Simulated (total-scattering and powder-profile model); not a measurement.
# How small crystallites broaden the lines of Cr₂NiSe₄

Cr₂NiSe₄, monoclinic, space group C2/m (No. 12); a = 12.670 Å, b = 3.607 Å, c = 6.294 Å and β = 117.5° (computed by DFT). The lines were simulated for Cu Kα₁ and Kα₂ radiation with everything equal but the crystallites: large ones, ones of 100 nm and 8 nm, and ones with a microstrain of 0.1 %. The left panel shows the shape that the simulation gives one line, without its neighbours; the right one shows the widths of all lines. All widths are those of the Kα₁ line alone; the Kα₂ line beside it widens the peak that is measured.

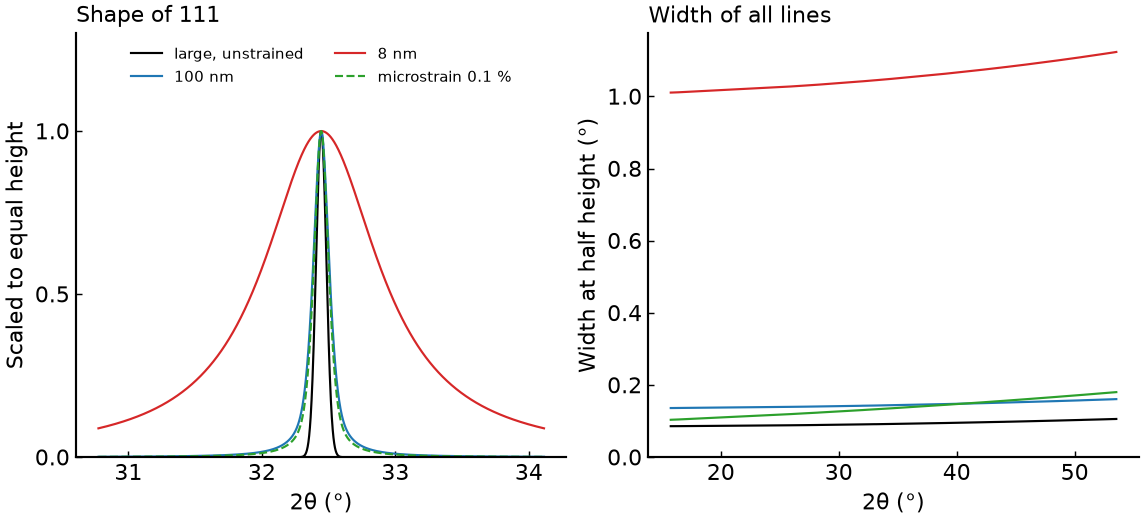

(111) at 32.4° is 0.091° wide for large, unstrained crystallites, which is the instrument's share, and 1.043° for crystallites of 8 nm. Scherrer's formula D = 0.9λ/(β cos θ), with the difference of 0.952° as β, gives 8.7 nm against the 8 nm put in; the two widths don't simply add, since the instrument's part is Gaussian and that of the size Lorentzian. Microstrain, a spread of the lattice constants, broadens lines by 4ε tan θ and so acts most at high angles (0.104° to 0.180° wide over this range at 0.1 %), while the size broadens them by 1/cos θ, nearly evenly at low angles. That difference tells the two apart. Whether Cr₂NiSe₄ takes this structure at room conditions isn't tested here.
